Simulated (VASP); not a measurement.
## GW on CdSe

Wanted: how far GW moves the Kohn-Sham levels of CdSe. The cell is of the zinc-blende type, one of the forms listed for this formula. The start joins lattice constants measured in a paper with the fractional positions of a database entry.

Calculated with VASP 6.6.1; PBE; plane waves and PAW (Cd_GW, Se_GW), in the first sound run; inputs show where later runs differ.

### Step 1. Set-up

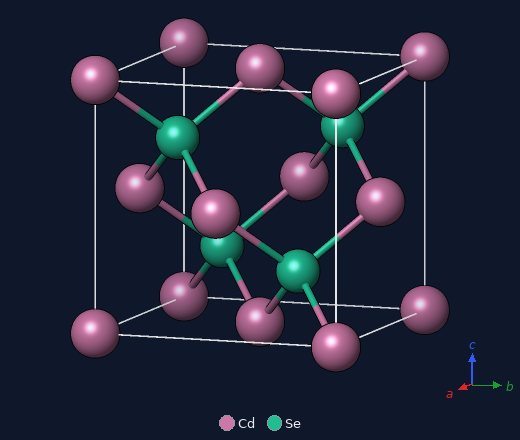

The starting structure, seen slightly off an axis (cadmium pink, selenium teal). This picture shows the conventional cell, with its axes. Bonds to atoms that aren't drawn are left out. Some periodic images of atoms are drawn too.

Coordinates:

```
Cd Se
1.0
     0.00000    3.02500    3.02500
     3.02500    0.00000    3.02500
     3.02500    3.02500    0.00000
Cd Se
1 1
Direct
  0.00000 0.00000 0.00000
  0.75000 0.75000 0.75000
```

### Step 2. Ground state

The orbitals come from a self-consistent PBE run with a tight EDIFF and a narrow smearing. KPOINTS_OPT adds the bands along a path, which shows whether the mesh holds the band edges.

The input, INCAR:

```
SYSTEM = CdSe
PREC = Accurate
ENCUT = 300
EDIFF = 1E-08
NELM = 100
ISMEAR = 0
SIGMA = 0.01
LREAL = .FALSE.
ALGO = Normal
GGA = PE
NBANDS = 15
LORBIT = 11
LWAVE = .TRUE.
LCHARG = .FALSE.
KPAR = 8
```

The input, POSCAR:

```
CdSe
1.0
    0.0000000000      3.0250000000      3.0250000000
    3.0250000000      0.0000000000      3.0250000000
    3.0250000000      3.0250000000      0.0000000000
Cd Se
1 1
Direct
    0.0000000000      0.0000000000      0.0000000000
    0.7500000000      0.7500000000      0.7500000000
```

The input, KPOINTS:

```
Automatic mesh
0
Gamma
6 6 6
0 0 0
```

The input, KPOINTS_OPT:

```
Line mode
12
Line-mode
Reciprocal
  0.00000000   0.00000000   0.00000000 GAMMA
  0.50000000   0.00000000   0.50000000 X

  0.50000000   0.00000000   0.50000000 X
  0.50000000   0.25000000   0.75000000 W

  0.50000000   0.25000000   0.75000000 W
  0.37500000   0.37500000   0.75000000 K

  0.37500000   0.37500000   0.75000000 K
  0.00000000   0.00000000   0.00000000 GAMMA

  0.00000000   0.00000000   0.00000000 GAMMA
  0.50000000   0.50000000   0.50000000 L

  0.50000000   0.50000000   0.50000000 L
  0.62500000   0.25000000   0.62500000 U

  0.62500000   0.25000000   0.62500000 U
  0.50000000   0.25000000   0.75000000 W

  0.50000000   0.25000000   0.75000000 W
  0.50000000   0.50000000   0.50000000 L

  0.50000000   0.50000000   0.50000000 L
  0.37500000   0.37500000   0.75000000 K

  0.62500000   0.25000000   0.62500000 U
  0.50000000   0.00000000   0.50000000 X
```

The projector-augmented-wave data sets are Cd_GW and Se_GW (PBE family, release 64).

Launch:

```console
$ mpirun -np 8 vasp_std
```

Output:

```text
[banner, memory and clock lines left out]
running    8 mpi-ranks, on    1 nodes
 distrk:  each k-point on    1 cores,    8 groups
 distr:  one band on    1 cores,    1 groups

 POSCAR found type information on POSCAR CdSe
 POSCAR found :  2 types and       2 ions
|                                                                             |
|           W    W    AA    RRRRR   N    N  II  N    N   GGGG   !!!           |
|           W    W   A  A   R    R  NN   N  II  NN   N  G    G  !!!           |
|           W    W  A    A  R    R  N N  N  II  N N  N  G       !!!           |
|           W WW W  AAAAAA  RRRRR   N  N N  II  N  N N  G  GGG   !            |
|           WW  WW  A    A  R   R   N   NN  II  N   NN  G    G                |
|           W    W  A    A  R    R  N    N  II  N    N   GGGG   !!!           |
|                                                                             |
|     For optimal performance we recommend to set                             |
|       NCORE = 2 up to number-of-cores-per-socket                            |
|     NCORE specifies how many cores store one orbital (NPAR=cpu/NCORE).      |
|     This setting can greatly improve the performance of VASP for DFT.       |
|     The default, NCORE=1 might be grossly inefficient on modern             |
|     multi-core architectures or massively parallel machines. Do your        |
|     Unfortunately you need to use the default for GW and RPA                |
|     calculations (for HF NCORE is supported but not extensively tested      |
|     yet).                                                                   |
|                                                                             |

 LDA part: xc-table for (Slater+PW92), standard interpolation
 POSCAR, INCAR and KPOINTS ok, starting setup
 FFT: planning ... GRIDC
 FFT: planning ... GRID_SOFT
 FFT: planning ... GRID
 WAVECAR not read
 entering main loop
       N       E                     dE             d eps       ncg     rms          rms(c)
DAV:   1     0.634630622740E+02    0.63463E+02   -0.70717E+03   568   0.731E+02
DAV:   2    -0.260947230260E+01   -0.66073E+02   -0.63808E+02   705   0.217E+02
DAV:   3    -0.581919375878E+01   -0.32097E+01   -0.32022E+01   648   0.472E+01
DAV:   4    -0.586329397375E+01   -0.44100E-01   -0.44092E-01   706   0.494E+00
DAV:   5    -0.586528241426E+01   -0.19884E-02   -0.19884E-02   655   0.995E-01    0.629E+00
DAV:   6    -0.550497467128E+01    0.36031E+00   -0.49880E-01   620   0.894E+00    0.487E+00
DAV:   7    -0.547956256367E+01    0.25412E-01   -0.22550E-01   573   0.311E+00    0.179E+00
DAV:   8    -0.547912409539E+01    0.43847E-03   -0.23432E-02   643   0.179E+00    0.294E-01
DAV:   9    -0.547903180655E+01    0.92289E-04   -0.34252E-03   564   0.805E-01    0.695E-02
DAV:  10    -0.547896401767E+01    0.67789E-04   -0.34869E-04   672   0.254E-01    0.411E-02
DAV:  11    -0.547900785754E+01   -0.43840E-04   -0.13646E-04   603   0.104E-01    0.137E-02
DAV:  12    -0.547900608962E+01    0.17679E-05   -0.15190E-05   655   0.451E-02    0.342E-03
DAV:  13    -0.547900665822E+01   -0.56861E-06   -0.37309E-06   578   0.155E-02    0.440E-03
DAV:  14    -0.547900658204E+01    0.76183E-07   -0.48060E-07   684   0.488E-03    0.509E-04
DAV:  15    -0.547900664656E+01   -0.64525E-07   -0.42889E-08   640   0.154E-03    0.277E-04
DAV:  16    -0.547900666872E+01   -0.22153E-07   -0.50176E-09   520   0.968E-04    0.169E-04
DAV:  17    -0.547900666671E+01    0.20086E-08   -0.90252E-10   366   0.330E-04
   1 F= -.54790067E+01 E0= -.54790067E+01  d E =-.699464E-48
 Start KPOINTS_OPT (optional k-point list driver)
k-point batch [1-16\120]
       N       E                     dE             ncg
DAV:   1     0.577801603290E+02   -0.47342E+04      544
DAV:   2    -0.108605534669E+04   -0.11438E+04      676
DAV:   3    -0.114098825151E+04   -0.54933E+02      677
DAV:   4    -0.114182629137E+04   -0.83804E+00      670
DAV:   5    -0.114184922732E+04   -0.22936E-01      670
DAV:   6    -0.114184947473E+04   -0.24741E-03      677
DAV:   7    -0.114184947950E+04   -0.47709E-05      675
DAV:   8    -0.114184947957E+04   -0.72344E-07      670
DAV:   9    -0.114184947958E+04   -0.73783E-09      457
[...]
k-point batch [113-120\120]
       N       E                     dE             ncg
DAV:   1     0.358844929841E+04   -0.39223E+04      296
DAV:   2     0.309640427511E+04   -0.49205E+03      345
DAV:   3     0.307491137534E+04   -0.21493E+02      359
DAV:   4     0.307462645739E+04   -0.28492E+00      339
DAV:   5     0.307461881198E+04   -0.76454E-02      373
DAV:   6     0.307461874177E+04   -0.70209E-04      346
DAV:   7     0.307461874022E+04   -0.15541E-05      373
DAV:   8     0.307461874021E+04   -0.89440E-08      324
 writing wavefunctions
```

The job ended after 6 s (8 MPI ranks of AMD EPYC 7R43, shared host; peak memory 1 GiB).

Lines that name or quote the potential files are left out of all logs, and their timing lines are given in words.

OUTCAR, selected parts (step 2):

```text
ion  position               nearest neighbor table
   1  0.000  0.000  0.000-   2 2.62   2 2.62   2 2.62   2 2.62
   2  0.750  0.750  0.750-   1 2.62   1 2.62   1 2.62   1 2.62

  LATTYP: Found a face centered cubic cell.
 ALAT       =     6.0500000000

 Subroutine GETGRP returns: Found 24 space group operations
 (whereof 24 operations were pure point group operations)

The static configuration has the point symmetry T_d .

 Found     16 irreducible k-points:

   k-points           NKPTS =     16   k-points in BZ     NKDIM =     16   number of bands    NBANDS=     15

   dimension x,y,z NGX =    24 NGY =   24 NGZ =   24
   dimension x,y,z NGXF=    48 NGYF=   48 NGZF=   48

   ENCUT  =  300.0 eV  22.05 Ry    4.70 a.u.   6.04  6.04  6.04*2*pi/ulx,y,z

   NELECT =      18.0000    total number of electrons

 k-points in reciprocal lattice and weights: Automatic mesh
   0.00000000  0.00000000  0.00000000       0.005
   0.16666667  0.00000000  0.00000000       0.037
   0.33333333  0.00000000  0.00000000       0.037
   0.50000000  0.00000000  0.00000000       0.019
   0.16666667  0.16666667  0.00000000       0.028
   0.33333333  0.16666667  0.00000000       0.111
   0.50000000  0.16666667  0.00000000       0.111
  -0.33333333  0.16666667  0.00000000       0.111
  -0.16666667  0.16666667  0.00000000       0.056
[...]
-0.33333333  0.33333333  0.16666667       0.111
  -0.33333333  0.50000000  0.16666667       0.056

 average (electrostatic) potential at core
       1 -69.3338       2 -55.1619

 E-fermi :   2.3662

 k-point     1 :       0.0000    0.0000    0.0000
  band No.  band energies     occupation
    ...
      5      -5.3169      2.00000
      6      -5.3169      2.00000
      7       2.2654      2.00000
      8       2.2654      2.00000
      9       2.2654      2.00000
     10       2.8896      0.00000
     11       8.1951      0.00000
     12       8.1951      0.00000
     13       8.1951      0.00000
     14      12.1034      0.00000
    ...

 k-point     2 :       0.1667    0.0000    0.0000
  band No.  band energies     occupation
    ...
      5      -5.3178      2.00000
      6      -5.3178      2.00000
      7       0.5403      2.00000
      8       2.0486      2.00000
      9       2.0486      2.00000
     10       4.1994      0.00000
     11       7.9679      0.00000
     12       8.5247      0.00000
     13       8.5247      0.00000
     14      12.4090      0.00000
    ...

 k-point     3 :       0.3333    0.0000    0.0000
  band No.  band energies     occupation
    ...
      5      -5.3064      2.00000
      6      -5.3064      2.00000
      7      -1.3180      2.00000
      8       1.6659      2.00000
      9       1.6659      2.00000
     10       4.6868      0.00000
     11       8.7747      0.00000
     12       8.7747      0.00000
     13       8.8562      0.00000
     14      12.1166      0.00000
    ...

  Total        1.2742508      1.2742508      1.2742508     -0.0000000     -0.0000000      0.0000000
  in kB       36.8773216     36.8773216     36.8773216     -0.0000000     -0.0000000      0.0000000
  external PRESSURE =      36.8773216 kB  Pullay stress =       0.0000000 kB

  energy-cutoff  :      300.00
  volume of cell :       55.36
      direct lattice vectors                 reciprocal lattice vectors
     0.000000000  3.025000000  3.025000000    -0.165289256  0.165289256  0.165289256
     3.025000000  0.000000000  3.025000000     0.165289256 -0.165289256  0.165289256
     3.025000000  3.025000000  0.000000000     0.165289256  0.165289256 -0.165289256

 POSITION                                       TOTAL-FORCE (eV/Angst)
 -----------------------------------------------------------------------------------
      0.00000      0.00000      0.00000        -0.000000     -0.000000     -0.000000
      4.53750      4.53750      4.53750         0.000000      0.000000      0.000000
 -----------------------------------------------------------------------------------
    total drift:                               -0.000001     -0.000001     -0.000001

  FREE ENERGIE OF THE ION-ELECTRON SYSTEM (eV)
  ---------------------------------------------------
  free  energy   TOTEN  =        -5.4790066667 eV

  energy  without entropy=       -5.4790066667  energy(sigma->0) =       -5.47900667

 total charge
# of ion       s       p       d       f       tot
--------------------------------------------------
    1        0.521   0.420   9.691   0.019  10.651
    2        1.430   2.365   0.024   0.000   3.818
--------------------------------------------------
tot          1.951   2.785   9.714   0.019  14.469

[... 3 further parts left out ...]
```

This step gave:

* free energy (TOTEN): -5.479 eV
* Fermi energy: 2.366 eV
* pressure: 3.688 GPa
* least gap on mesh and path: 0.6242 eV
* least direct gap on mesh and path: 0.6242 eV

The highest empty bands on the path are converged less tightly, to about 0.1 eV. Electronic bands along the path, in eV, zero at the valence-band top; v1 is the highest filled band, c1 the lowest empty one:

```
    point     v4     v3     v2     v1    c1    c2    c3     c4
        Γ  -7.58   0.00   0.00   0.00  0.62  5.93  5.93   5.93
        X  -7.21  -4.16  -1.91  -1.91  3.11  3.77  9.16  10.30
        W  -7.07  -4.06  -2.29  -2.28  5.09  5.21  6.49   7.60
        K  -7.12  -4.10  -2.59  -1.56  3.71  5.18  8.29   8.62
        Γ  -7.58   0.00   0.00   0.00  0.62  5.93  5.93   5.93
        L  -7.28  -4.48  -0.77  -0.77  2.40  6.45  6.45   7.44
        U  -7.12  -4.10  -2.59  -1.56  3.71  5.18  8.29   8.62
        W  -7.07  -4.06  -2.29  -2.28  5.09  5.21  6.49   7.60
        L  -7.28  -4.48  -0.77  -0.77  2.40  6.45  6.45   7.44
        K  -7.12  -4.10  -2.59  -1.56  3.71  5.18  8.29   8.62
jump to U  -7.12  -4.10  -2.59  -1.56  3.71  5.18  8.29   8.62
        X  -7.21  -4.16  -1.91  -1.91  3.11  3.77  9.16  10.30
```

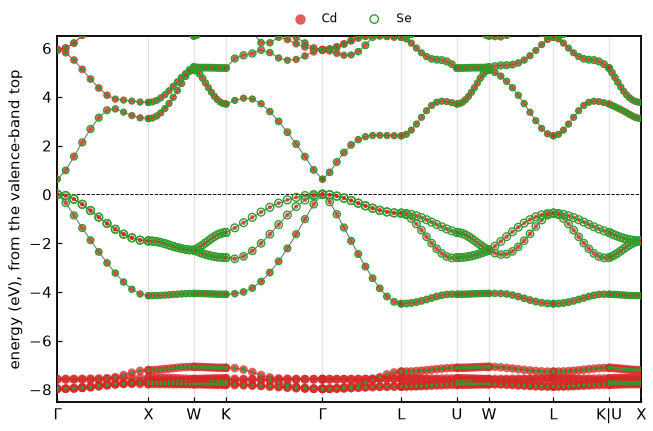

Electronic bands along the path; dots are coloured as in the legend, and their area grows with the weight.

The cell has a gap of 0.624 eV on mesh and path and a pressure of +3.7 GPa, which holds the misfit of the given cell and coordinates with this functional, and any error of cutoff, mesh and data sets. Spin-orbit coupling is left out, which can shift or reorder these edges.

### Step 3. Empty bands, functional PBE

ALGO = Exact makes the empty bands from the converged ground state in one step. LOPTICS writes the k-derivatives of the orbitals (WAVEDER), which give the long-wavelength limit of the screening.

The input, INCAR:

```
SYSTEM = CdSe
PREC = Accurate
ENCUT = 300
ISMEAR = 0
SIGMA = 0.01
LREAL = .FALSE.
GGA = PE
NBANDS = 360
ALGO = Exact
NELM = 1
LWAVE = .TRUE.
LCHARG = .FALSE.
LOPTICS = .TRUE.
NEDOS = 1000
CSHIFT = 0.1
```

POSCAR is that of step 2.

KPOINTS is that of step 2.

Launch:

```console
$ mpirun -np 8 vasp_std
```

Output:

```text
[banner, memory and clock lines left out]
running    8 mpi-ranks, on    1 nodes
 distrk:  each k-point on    8 cores,    1 groups
 distr:  one band on    1 cores,    8 groups

 POSCAR found type information on POSCAR CdSe
 POSCAR found :  2 types and       2 ions
 [... a notice as in an earlier step ...]

 LDA part: xc-table for (Slater+PW92), standard interpolation
 found WAVECAR, reading the header
  number of bands has changed, file:    15 present:   360
  trying to continue reading WAVECAR, but it might fail
 POSCAR, INCAR and KPOINTS ok, starting setup
 FFT: planning ... GRIDC
 FFT: planning ... GRID_SOFT
 FFT: planning ... GRID
 reading WAVECAR
 random initialization beyond band           15
 the WAVECAR file was read successfully
 initial charge from wavefunction
 entering main loop
       N       E                     dE             d eps       ncg     rms          rms(c)
DIA:   1    -0.547900666704E+01   -0.54790E+01    0.00000E+00     0   0.000E+00
   1 F= -.54790067E+01 E0= -.54790067E+01  d E =-.113566E-49
 writing wavefunctions
 optical routines
 imaginary and real dielectric function
 recalculating local potential from charge density
 direction            1
 direction            2
 direction            3
```

Run time: 5.6 s. Hardware: 8 MPI ranks; peak memory 0.85 GiB.

OUTCAR, selected parts (step 3):

```text
The static configuration has the point symmetry T_d .

 Found     16 irreducible k-points:

   k-points           NKPTS =     16   k-points in BZ     NKDIM =     16   number of bands    NBANDS=    360

   NELECT =      18.0000    total number of electrons

 E-fermi :   2.3682

  Total        1.2741228      1.2741228      1.2741228     -0.0000000      0.0000000     -0.0000000
  in kB       36.8736158     36.8736158     36.8736158     -0.0000000      0.0000000     -0.0000000
  external PRESSURE =      36.8736158 kB  Pullay stress =       0.0000000 kB

 POSITION                                       TOTAL-FORCE (eV/Angst)
 -----------------------------------------------------------------------------------
      0.00000      0.00000      0.00000        -0.000000      0.000000     -0.000000
      4.53750      4.53750      4.53750         0.000000     -0.000000      0.000000
 -----------------------------------------------------------------------------------
    total drift:                               -0.000001     -0.000001     -0.000001

  FREE ENERGIE OF THE ION-ELECTRON SYSTEM (eV)
  ---------------------------------------------------
  free  energy   TOTEN  =        -5.4790066670 eV

  energy  without entropy=       -5.4790066670  energy(sigma->0) =       -5.47900667

 plasma frequency squared (from intraband transitions) (eV^2)
  --------------------------------------------------------------------------------------
       0.000      -0.000      -0.000
       0.000       0.000       0.000
       0.000       0.000       0.000

[... 14 parts as in an earlier step ...]
```

WAVECAR now holds 360 bands for 18 electrons. Its independent-particle dielectric tensor has xx, yy, zz = 16.9, 16.9, 16.9 on this mesh, which isn't tested for convergence in mesh or bands and lacks local fields.

(Continued in part 2 of 4.)

[Lines on the potential files, build, host, timing and source positions are cut from VASP's logs without a mark.]

[Logs are printed without paths, hosts, clocks, repeated set-up lines and the standing remarks that a program may print on its own settings, such as how far it seeks lower states.]

[Hosts, paths, dates, database ids (printed as entryN), source tags and the programs' standing remarks are cut or masked in the printed files.]

[Pressures printed for these runs are not shown converged in the cutoff: they can be off by several GPa and have the wrong sign.]

[In band tables of VASP the shares of atoms and orbitals are scaled to a sum of 1 inside the atoms' spheres.]
